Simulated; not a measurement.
**Single-point calculation, with input and output: Ge**

Ge (2 atoms in the cell), computed with DFT PBEsol, scalar-relativistic, plane waves, PAW, no spin polarisation.

The structure derives from a Materials Project entry. It belongs to a series of runs on one base structure; here: strain -0.080 along x and y, +0.000 along z, atoms carried along. Figures and captions count atoms from 1; the log counts them from 0 in places.

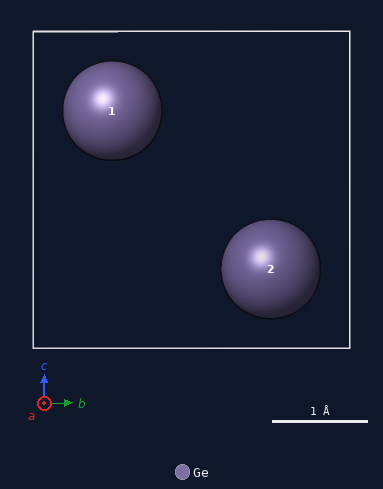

Fig. 1: The structure as given in the input (ball-and-stick view of the reduced cell, along the a axis; atoms are numbered from 1 in the order of the input). An atom can appear more than once, as a periodic image. Near neighbours in the periodic cell (some may lie outside the picture): Ge has 4 Ge at 2.46 Å.

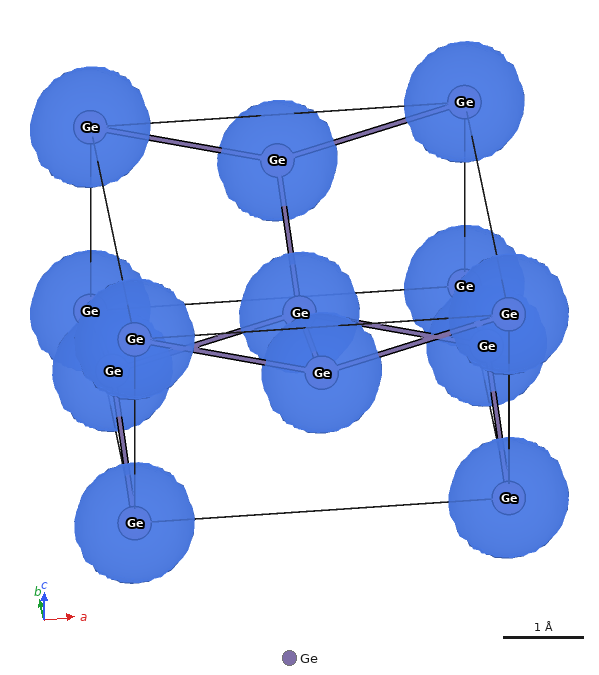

Fig. 2: Isosurface of the valence electron density at 1 e/Å³ (blue), seen at an oblique angle. Sticks mark near contacts. The outline is the cell set on symmetry axes. At this value the density breaks into separate islands; it holds about 70 % of the electrons treated as valence (semicore included). It is pinched off along the Ge–Ge (2.46 Å) contacts. On the grid the lowest density along these lines, outside the cores, is 0.47 e/Å³ (Ge–Ge, 2.46 Å). In a PAW calculation such maps are meaningful between the atoms, not at the nuclei.

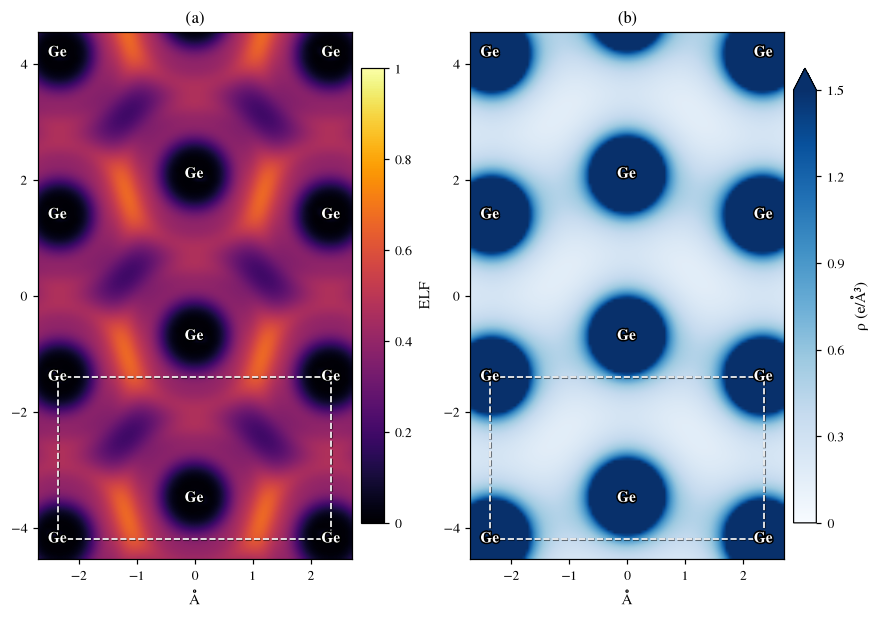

Fig. 3: (a) electron localisation function; (b) valence pseudo-density on the (100) plane of the conventional cell. Ge–Ge (2.46 Å): the density is about 0.47 e/Å³ at the midpoint; the ELF peaks at about 0.65 between the atoms. Away from the nuclei the density in this plane falls to 0.16 e/Å³ at its lowest.

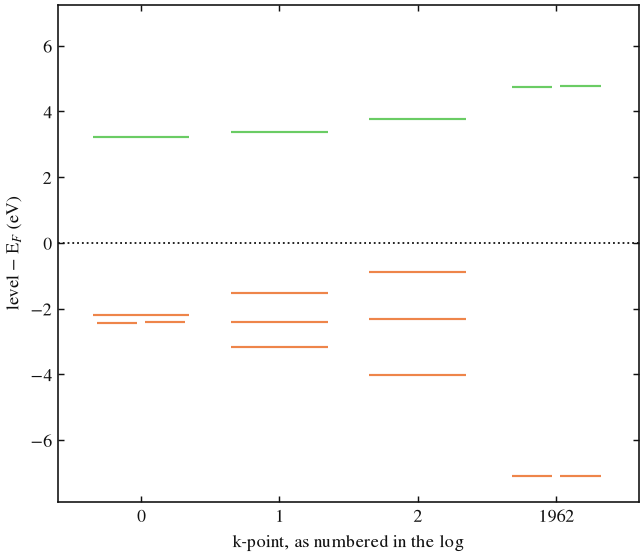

Fig. 4: Kohn–Sham levels near the Fermi level (dotted) at the few k-points that the log prints; levels within 0.02 eV of each other stand side by side. The system is metallic on the full mesh.

The input that produced these results follows, with the program's output.

## Input file
```yaml
crystal:
  lattice:
    - [-2.358662367, 2.3571431472, 1.3967991573]
    - [2.358662367, -2.3571431472, 1.3967991573]
    - [2.358662367, 2.3571431472, -1.3967991573]
  atoms:
    - { symbol: Ge, position: [0.1246462106, 0.8746462106, 0.25] }
    - { symbol: Ge, position: [0.8753537894, 0.1253537894, 0.75] }
basis:
  ecutwfc: 420
kpoints:
  mp_grid: { grid: [24, 24, 24] }
hamiltonian:
  xc: pbesol
scf:
  occupations: { method: gaussian, width: 0.15 }
output:
  forces: true
  stress: true
  eigenvalues: true
  write_density: true
  write_potential: true
  elf: true
  volumetric_format: npy
```

Command:
```bash
dft run input.yaml --threads 2 --pin off --max-ram 5120MiB --backend cpu --events-out ev --progress --plain --runs-dir out
```

## The program's output
```
Engine: dft, x86_64-unknown-linux-gnu
Pseudopotentials: kind: paw
Pseudopotential: Ge, paw, valence charge 14, recommended cutoff 420 eV (normal), Ge.paw
Functional definition: PBEsol
  exchange = pbesol_x
  correlation = pbesol_c
Crystal: 2 atoms, lattice volume = 31.063 Å³
Basis set: ecut = 420 eV, 589 PW (Γ), exchange–correlation on 50×50×50 points (8 copies of the dense FFT grid, shifted against one another)
Bands: 18, of which v1, the nominal top of the filled ones, is band 14 counted from 1 (13 counted from 0)
Symmetry: 8 space group operations
Space group: Imma (ITA 74), of the structure as read, at distance tolerance 3.1e-5 Å
k-points: 1963 of 13824
Non-local potential: Ge, projectors of the file, l = 0: 2, l = 1: 2, l = 2: 3, l = 3: 1
PAW form: soft (Blöchl's): semilocal exchange-correlation on the pseudo side does not see the compensation charge
PAW frozen core: Ge, regenerated for the run's functional, and the local potential with it (the file was generated under x = pbe(κ = 0.804, μ = 0.2195149727645171), c = pbe(β = 0.06672455060314922))
PAW one-centre angular grid: Ge, 590 points (default); XC on 64 Gauss nodes
Initial density: superposition of atomic densities (neutral atoms: chi_scale 0, normalization atom), corrected by the library's trained network
Initial wavefunctions: pseudopotential atomic-orbital guess
Functional: x = pbesol(κ = 0.804, μ = 0.12345679012345678), c = pbesol(β = 0.046)
SCF iter   1: F=—  HF=-8506.316708 eV  |F-HF|=—  |Δ(HF+E_count)|=         —  Δρ=2.07e-3  dr2=7.06e-4  ethr=1.77e-3  ⟨swp⟩=5.0  Hψ=144741  notcnv=0
preconditioner: auto → Kerker (q_TF=auto, 2.681 Å⁻¹)  [metal: Δε(μ)=0.004 eV  Ē_g=24.399 eV  σ=0.150 eV  W_gap=0.01  n_scr=16 (ndim 8)  ℏωp=35.3 eV  f_vac=0.000  D(μ)=0.59/eV (n_scr^D=0)]
SCF iter   2: F=—  HF=-8506.315463 eV  |F-HF|=—  |Δ(HF+E_count)|=   1.24e-3  Δρ=1.11e-3  dr2=1.91e-4  ethr=2.52e-6  ⟨swp⟩=2.0  Hψ=77880  notcnv=0
SCF iter   3: F=—  HF=-8506.315486 eV  |F-HF|=—  |Δ(HF+E_count)|=   2.29e-5  Δρ=4.60e-4  dr2=3.64e-5  ethr=6.83e-7  ⟨swp⟩=2.3  Hψ=55861  notcnv=0
SCF iter   4: F=—  HF=-8506.315495 eV  |F-HF|=—  |Δ(HF+E_count)|=   9.44e-6  Δρ=1.33e-4  dr2=2.87e-6  ethr=1.30e-7  ⟨swp⟩=2.0  Hψ=61150  notcnv=0
SCF iter   5: F=—  HF=-8506.315490 eV  |F-HF|=—  |Δ(HF+E_count)|=   5.55e-6  Δρ=2.62e-5  dr2=1.10e-7  ethr=1.03e-8  ⟨swp⟩=2.0  Hψ=62530  notcnv=0
SCF iter   6: F=-8506.315490 eV  HF=-8506.315490 eV  |F-HF|=8.08e-10  |Δ(HF+E_count)|=   4.03e-9  Δρ=3.68e-6  dr2=3.62e-9  ethr=3.57e-10  ⟨swp⟩=6.9  Hψ=181230  notcnv=0
SCF 1 converged in 6 iterations: F = -8506.315490 eV  dr2 = 3.62e-9
  greatest PAW one-centre occupation: 0.998 electrons in one spin orbital (limit 2), on the Ge atom at site 1 (counted from 0), in its partial waves of l = 2
SCF converged after 6 iterations
Free energy (F): -8506.315490 eV
Harris-Foulkes:  -8506.315490 eV  (|F-HF|=8.08e-10)
Internal energy: -8506.308831 eV  (E = F + TS)
E sigma→0 (E₀):  -8506.312160 eV
Entropy (-TS):   -0.006659 eV (-3.329 meV/atom)
Fermi energy:    14.018149 eV
--- Per-component energies (eV) ---
  E_band       = -151.180249
  E_kinetic    = 228.608256
  E_local      = -4012.636360  (includes V_loc(G=0)·N_el)
  E_nonlocal   = 839.365651
  E_hartree    = 1774.953587
  E_xc         = -153.515892
  E_vxc        = -134.066910  (∫ρ·V_xc dr)
  E_paw        = -3956.019978  (= ΣΔE_a)
  E_vpaw       = -622.361220  (= ΣTr[D̂ρ^β])
  E_aug_tail   = 0.000672  (compensation charges beyond the density's cutoff)
  E_ewald      = -3228.900639
  E_core_change = 1.835872  (= ΣΔE_core)
  E_smearing   = -0.006659  (= −TS)
  E_closure    = -0.000000  (closes the sum)
  Σ components = -8506.315490   (vs F -8506.315490, Δ=0.00e0)
--- Forces (eV/Å), atoms counted from 1 ---
  atom   1  Ge     0.00000000     0.00000000    -0.00189246
  atom   2  Ge     0.00000000     0.00000000     0.00189246
  max |Σ_I F_I| component: 2.17e-19 eV/Å
--- Stress (GPa, compression-positive) ---
       24.009284       0.000000       0.000000
        0.000000      24.078435       0.000000
        0.000000       0.000000      13.345849
  P = ⅓ Tr σ = 20.4779 GPa (204.779 kbar)
--- Band table (eV; the first three rows and the last of 1963) ---
  k-point 0: bands = ["-11.0234", "-10.9066", "-10.8531", "-10.8080", "-10.7159", "-10.7145", "-10.6962", "-10.6952", "-10.5543", "-10.4465", "-0.9831", "11.5928", "11.5991", "11.8232", "17.2552", "21.9373", "22.1476", "23.5306"]
  k-point 1: bands = ["-11.0220", "-10.9050", "-10.8543", "-10.8104", "-10.7162", "-10.7127", "-10.6951", "-10.6942", "-10.5553", "-10.4481", "-0.9597", "10.8644", "11.6215", "12.4818", "17.3909", "21.7882", "22.1096", "23.4406"]
  k-point 2: bands = ["-11.0178", "-10.9000", "-10.8576", "-10.8169", "-10.7187", "-10.7064", "-10.6923", "-10.6910", "-10.5586", "-10.4529", "-0.8893", "9.9937", "11.6982", "13.1355", "17.7956", "21.4037", "22.0033", "23.1600"]
  k-point 1962: bands = ["-10.8888", "-10.8881", "-10.7203", "-10.7197", "-10.7090", "-10.7078", "-10.6936", "-10.6935", "-10.6862", "-10.6856", "5.0424", "5.0549", "6.9314", "6.9350", "18.7681", "18.7845", "28.4919", "28.4989"]
```

## Results in brief

- outcome: converged
- space group (tolerance 0.01 Å): I4₁/amd (141)
- electrons treated: 28
- free energy: −8506.3155 eV
- Fermi energy: 14.018 eV
- gap on the k-point mesh: none (metallic)
- pressure: 20.48 GPa
- largest force (length of the vector): 0.002 eV/Å
- hardware: 2 threads of Intel Xeon (Granite Rapids), 32 GiB of memory available, shared host
- wall time: 20 s (CPU time 39 s)
- peak memory: 1.1 GiB

## Remarks

The cell is under a pressure of 20 GPa at this level, so it is not at its equilibrium volume.
